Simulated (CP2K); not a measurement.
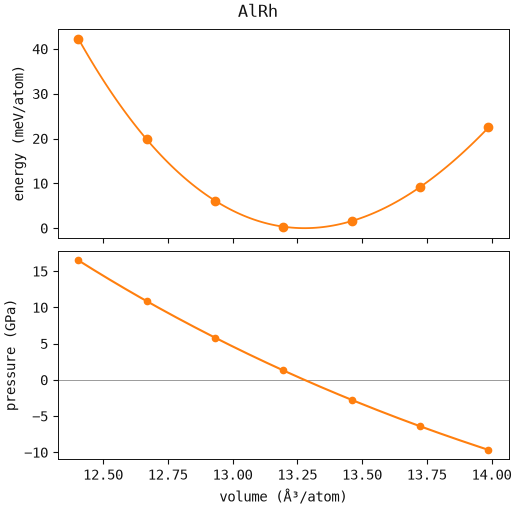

The plot gives the computed energy and pressure against volume for AlRh, space group Pm-3m (No. 221).

The given structure:
```xyz
2
Lattice="2.9773 0.0000 0.0000 0.0000 2.9773 0.0000 0.0000 0.0000 2.9773" Properties=species:S:1:pos:R:3 pbc="T T T"
Rh    1.4887    1.4887    1.4887
Al    0.0000    0.0000    0.0000
```

How it was computed, with CP2K 2026.2: DFT in Gaussian orbitals with a plane-wave density, no spin polarisation; energies at scaled volumes of the given cell, shape and fractions fixed, counted from the fit's minimum, third-order Birch-Murnaghan fit. Level: PBEsol.

- k mesh: 9×9×9
- occupations: Fermi–Dirac
- smearing width: 0.01 eV
- potentials: GTH PBE with UZH TZVP basis
- density cutoff: 6123 eV
- program settings: ngrids 4, basis sets Rh TZVP-MOLOPT-PBE-GTH-q17, basis sets Al TZVP-MOLOPT-PBE-GTH-q3, cutoff ry 450 Ry, rel cutoff ry 60 Ry

What equilibrium volume and bulk modulus follow from the curve?

Answer. A third-order Birch–Murnaghan fit gives V0 = 13.28 Å³/atom, B0 = 208 GPa and B′ = 4.5.

How does the pressure vary with volume?

Answer. It falls from 16.50 GPa at volume 12.40 Å³/atom to −9.66 GPa at 13.99 Å³/atom, and changes sign near 13.28 Å³/atom.

Run time: the PBEsol equation of state behind this (2 atoms in its input) took 6.3 min of wall time on one thread of Arm Neoverse V2. The host was shared with other jobs.
